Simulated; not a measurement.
# Charge state 0 of H_F in MgF2 (P4_2/mnm), part 2 of 2

Aim: the structure, spin and electronic states of H_F in MgF2 (P4_2/mnm) with charge 0. The model is a cell of 72 host atoms with 1 F taken out and 1 H put in.

Plane-wave PAW DFT, PBEsol; relaxation and single points of a defect supercell.

So far: The starting structure; Relaxing the atoms, PBEsol.

## Step 3: Single point

Level of this step: plane-wave PAW DFT, PBEsol; single point of a neutral defect supercell on the structure relaxed with PBEsol; PAW set soft_1.

The relaxed structure is kept and the sampling changed to a 2×2×2 shifted mesh. This run also reports how far each state near the gap is spread.

The sampling is now a 2×2×2 shifted mesh.

Contents of q0.point/input.yaml:

```yaml
crystal:
  checkpoint: "../q0.relax.run"
  host: checkpoint
basis:
  ecutwfc: 420
  xc_grid: 2
hamiltonian:
  xc: pbesol
  pseudopotentials: { kind: paw, paw: { folder: soft_1 }, xc_functional: pbe }
kpoints:
  mp_grid: { grid: [2, 2, 2], shift: [0.5, 0.5, 0.5] }
scf:
  occupations: { method: fermi_dirac, width: 0.01 }
  max_iter: 60
output:
  forces: true
  eigenvalues: true
  charged_corrections:
    epsilon: [2.03, 2.03, 2.06]
    static_epsilon: [5.73, 5.73, 4.84]
    defect_position: [0.401731, 0.598269, 0.5]
  eigenstates: { localisation: true }
  populations: true
  band_densities: [{ bands: [v1, v1] }, { bands: [c1, c1] }]
  write_density: true
  write_potential: true
  volumetric_format: npy
checkpoint:
  read: "../q0.relax.run"
  write: "../q0.point.run"
  compress: false
  write_wavefunctions: false
  write_every: 100000
```

On the command line:

```console
> dft run input.yaml --threads 4 --pin off --max-ram 7536MiB --backend cpu --events-out ev --progress --plain --runs-dir out
```

Numbers of over 12 decimals in the logs are rounded to 6 here.

Output:

```text
[...]
crystal.checkpoint: the structure is that of <dir>, a `relax` run, at its step 5: its result, under pbesol at a charge of 0 e; 72 atoms read, 0 with a starting moment; crystal.structure_sha256 for this input is
[...]
Crystal: 72 atoms, lattice volume = 791.292 Å³
Basis set: ecut = 420 eV, 15483 PW (Γ), exchange–correlation on 128×128×128 points (8 copies of the dense FFT grid, shifted against one another)
Bands: 357, of which v1, the nominal top of the filled ones, is band 285 counted from 1 (284 counted from 0)
Symmetry: 1 space group operations
[...]
k-points: 4 of 8 (time reversal used)
[...]
SCF iter   3: F=-83643.655295 eV  HF=-83643.655295 eV  |F-HF|=4.20e-8  |Δ(HF+E_count)|=   4.97e-7  Δρ=2.94e-6  dr2=2.41e-8  ethr=1.75e-11  ⟨swp⟩=11.0  Hψ=9027  notcnv=0
SCF 1 converged in 3 iterations: F = -83643.655295 eV  dr2 = 2.41e-8
[...]
SCF converged after 3 iterations
Free energy (F): -83643.655295 eV
[...]
Internal energy: -83643.655295 eV  (E = F + TS)
E sigma→0 (E₀):  -83643.655295 eV
Fermi energy:    6.672715 eV
[...]
--- Forces (eV/Å), atoms counted from 1 ---
  atom   1  Mg    -0.00430213     0.00032629    -0.00297567
  atom   2  Mg    -0.00150814     0.00076476     0.00258152
  [... 6 atoms left out ...]
  atom   9  F     -0.00010305     0.00321194     0.00274829
  [... 5 atoms left out ...]
  atom  15  F     -0.00001300     0.00176324    -0.00209596
  [... 9 atoms left out ...]
  atom  25  Mg     0.00177417    -0.00264880    -0.00050209
  [... 2 atoms left out ...]
  atom  28  H     -0.00109966    -0.00019667    -0.00032302
  [... 4 atoms left out ...]
  atom  33  F     -0.00031276     0.00040190     0.00099623
  [... 14 atoms left out ...]
  atom  48  F      0.00076991    -0.00031753    -0.00085013
  [... 13 atoms left out ...]
  atom  62  Mg     0.00005567     0.00019923    -0.00238848
  [... 2 atoms left out ...]
  atom  65  F     -0.00018602     0.00079453     0.00352592
  [... 2 atoms left out ...]
  atom  68  Mg     0.00014114    -0.00089371     0.00217168
  [... 2 atoms left out ...]
  atom  71  F     -0.00034163    -0.00076897    -0.00163689
  [... 1 atom left out ...]
  max |Σ_I F_I| component: 2.20e-5 eV/Å
--- Band table (eV) ---
[...]
[... further k-points left out ...]
--- Löwdin populations: 72 sites ---
  site symbol       q [e]
     0     Mg      8.3441
     1     Mg      8.3442
  [... 6 atoms left out ...]
     8      F      7.7780
  [... 5 atoms left out ...]
    14      F      7.7780
  [... 9 atoms left out ...]
    24     Mg      8.3817
  [... 2 atoms left out ...]
    27      H      1.6635
  [... 4 atoms left out ...]
    32      F      7.7775
  [... 14 atoms left out ...]
    47      F      7.7784
  [... 13 atoms left out ...]
    61     Mg      8.3800
  [... 2 atoms left out ...]
    64      F      7.7780
  [... 2 atoms left out ...]
    67     Mg      8.3801
  [... 2 atoms left out ...]
    70      F      7.7780
  [... 1 atom left out ...]
  spilling = 0.004324 (of n_electrons = 570.000000)
--- Band densities, each state counted as filled ---
  window                                       electrons  max residual (eV)  cut levels
  bands: [v1, v1]                               2.000000            8.1e-10           0
  bands: [c1, c1]                               2.000000             2.1e-4           0
```

Elapsed: 2.1 min, on 4 threads of Arm Neoverse N1, shared host; peak memory 4.8 GiB; 8.2 min of CPU time.

Under PBEsol at a 2×2×2 shifted mesh the largest force component on this structure is 0.00 eV/Å.

From eigenstates.tsv, first k-point; energies on the run's zero. The participation number counts the atoms that a state is spread over, of 72; bands count from 0.

| spin | band | energy (eV) | occupation | participation | largest share on | share |
| --- | --- | --- | --- | --- | --- | --- |
| both | 279 | 1.746 | 2.00 | 34.7 | F42 | 0.04 |
| both | 280 | 1.794 | 2.00 | 29.3 | F6 | 0.07 |
| both | 281 | 1.811 | 2.00 | 36.0 | F48 | 0.04 |
| both | 282 | 1.818 | 2.00 | 36.0 | F17 | 0.05 |
| both | 283 | 2.013 | 2.00 | 46.1 | F40 | 0.03 |
| both | 284 | 3.663 | 2.00 | 2.2 | H28 | 0.68 |
| both | 285 | 9.687 | 0.00 | 69.4 | F40 | 0.02 |
| both | 286 | 10.676 | 0.00 | 55.3 | Mg25 | 0.04 |
| both | 287 | 10.725 | 0.00 | 52.0 | H28 | 0.04 |
| both | 288 | 11.108 | 0.00 | 52.4 | F6 | 0.04 |
| both | 289 | 11.643 | 0.00 | 31.4 | H28 | 0.12 |

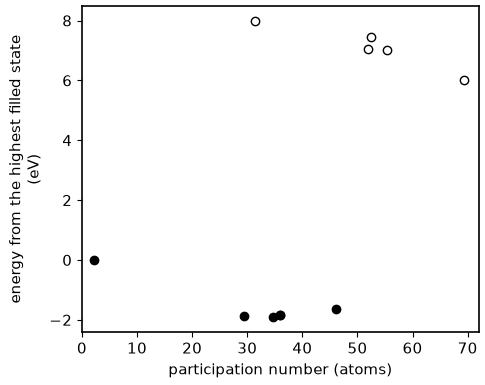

States next to the filling edge at the first k-point: energy against spread. Filled marks are occupied, open marks empty.

Under PBEsol at the first k-point of a 2×2×2 shifted mesh, the highest filled state is spread over 2 of 72 atoms, and the lowest empty one, 6.02 eV above it, is spread over 69 of 72 atoms.

Löwdin populations of the atoms near the centre, and their excess over far atoms of the same element, which can also hold differences between inequivalent host sites (the log counts sites from 0):

| atom | distance from the centre (Å) | electrons | excess |
| --- | --- | --- | --- |
| H28 | 0.00 | 1.663 | - |
| Mg25 | 1.98 | 8.382 | 0.038 |
| Mg68 | 1.98 | 8.380 | 0.036 |
| Mg62 | 1.98 | 8.380 | 0.036 |
| F48 | 2.56 | 7.778 | 0.002 |
| F71 | 2.81 | 7.778 | 0.002 |
| F15 | 2.81 | 7.778 | 0.002 |
| F65 | 2.82 | 7.778 | 0.002 |

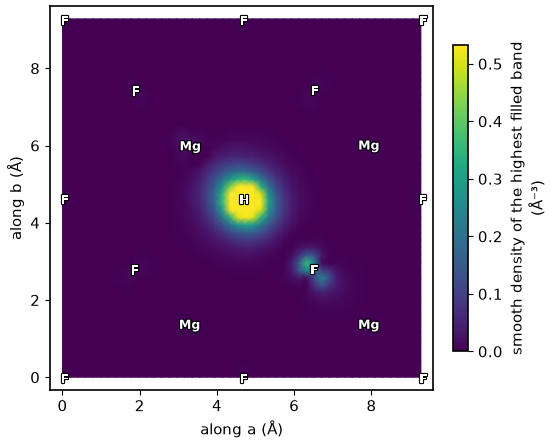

Smooth density of the highest filled band in the ab plane at fractional z = 0.500, through the centre, with atoms of Mg and F and H within 0.45 Å of it.

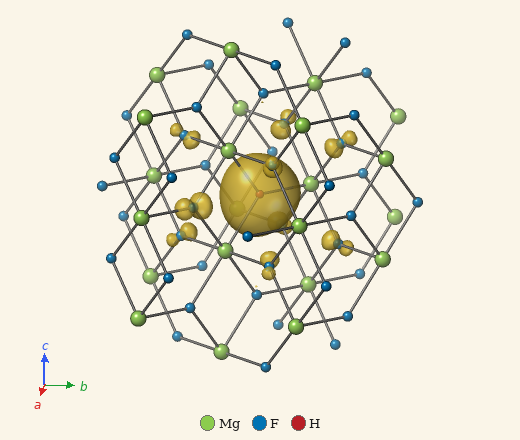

Surface of smooth density of the highest filled band = 0.051 Å⁻³, which holds about 70 % of the integral of its size. Atoms within 5.5 Å of the centre are drawn.

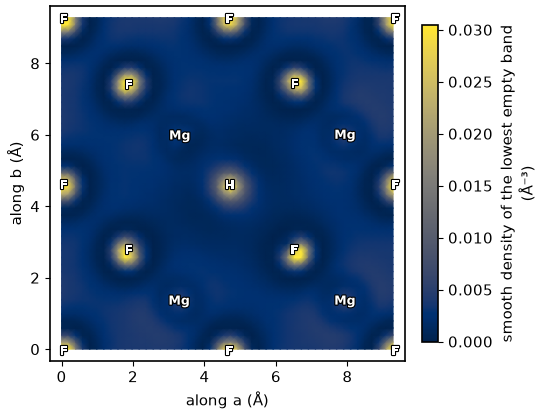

Smooth density of the lowest empty band in the ab plane at fractional z = 0.500, through the centre, with atoms of Mg and F and H within 0.45 Å of it.

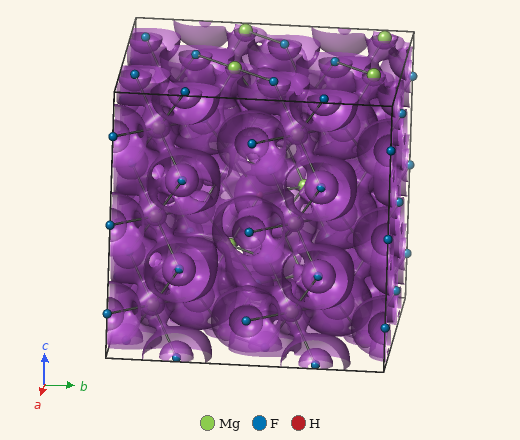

Surface of smooth density of the lowest empty band = 0.0025 Å⁻³, which holds about 70 % of the integral of its size. Bonds to atoms that aren't drawn are left out.

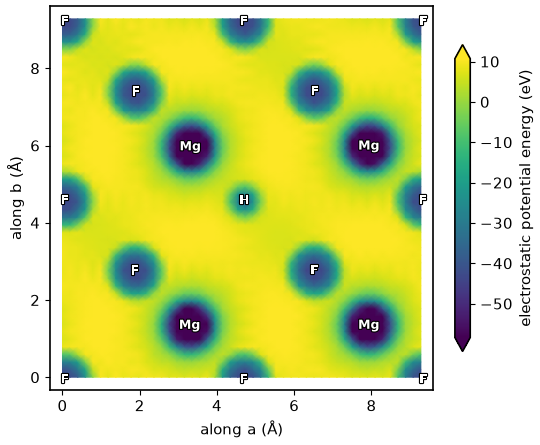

Electrostatic potential energy in the ab plane at fractional z = 0.500, through the centre, with atoms of Mg and F and H within 0.45 Å of it. With pseudopotentials it is smooth inside the atoms' cores, unlike the true potential.

## Step 4: Outcome

| Quantity | Value |
| --- | --- |
| charge | 0 |
| total moment | none, the run has no spin polarisation |
| energy gained in the first finished relaxation of this state as set up | 0.79 eV, from the randomly displaced start |
| largest displacement from the ideal sites | 0.02 Å |
| neighbours of H28 | Mg 1.98, Mg 1.98, Mg 1.98, F 2.56, F 2.81, F 2.81, F 2.81, F 2.82, F 2.82, F 2.82, F 2.82, F 2.82 Å |
| move of H28 off its site | 0.01 Å |
| highest filled state at the first k-point | spread over 2 of 72 atoms |
| lowest empty state at the first k-point | 6.02 eV above it, spread over 69 of 72 atoms |

At charge 0 the cell relaxes by 0.79 eV from its start (a figure that depends in part on that start) in its first finished relaxation; after the last one (PBEsol) atoms stand up to 0.02 Å from the ideal sites; at the first k-point the highest filled state is spread over 2 of 72 atoms and the lowest empty one lies 6.02 eV above it. place-levels (PBEsol) holds charge 0 at 0 μB, and puts (+1/0) at 1.39 eV and (0/−1) at 6.93 eV (with band filling) above the valence top, with a gap of 6.89 eV. The energy fell by 0.787 eV from the randomly displaced start; against the sites as typed, Mg25 ends farthest off, by 0.02 Å, once the mean shift is taken out. Limits: PBEsol makes the gap too small and tends to spread out bound carriers.

[Logs are printed without paths, hosts, clocks, repeated set-up lines and the standing remarks that a program may print on its own settings, such as how far it seeks lower states.]

[Hosts, paths, dates, database ids (printed as entryN), source tags and the programs' standing remarks are cut or masked in the printed files.]

[A defect's name tells the site on which it was built; relaxed atoms can leave that site.]

[For some hosts the program warned that the k-mesh of the response run may be too coarse for force constants and the static dielectric constant; such warnings are not shown here.]
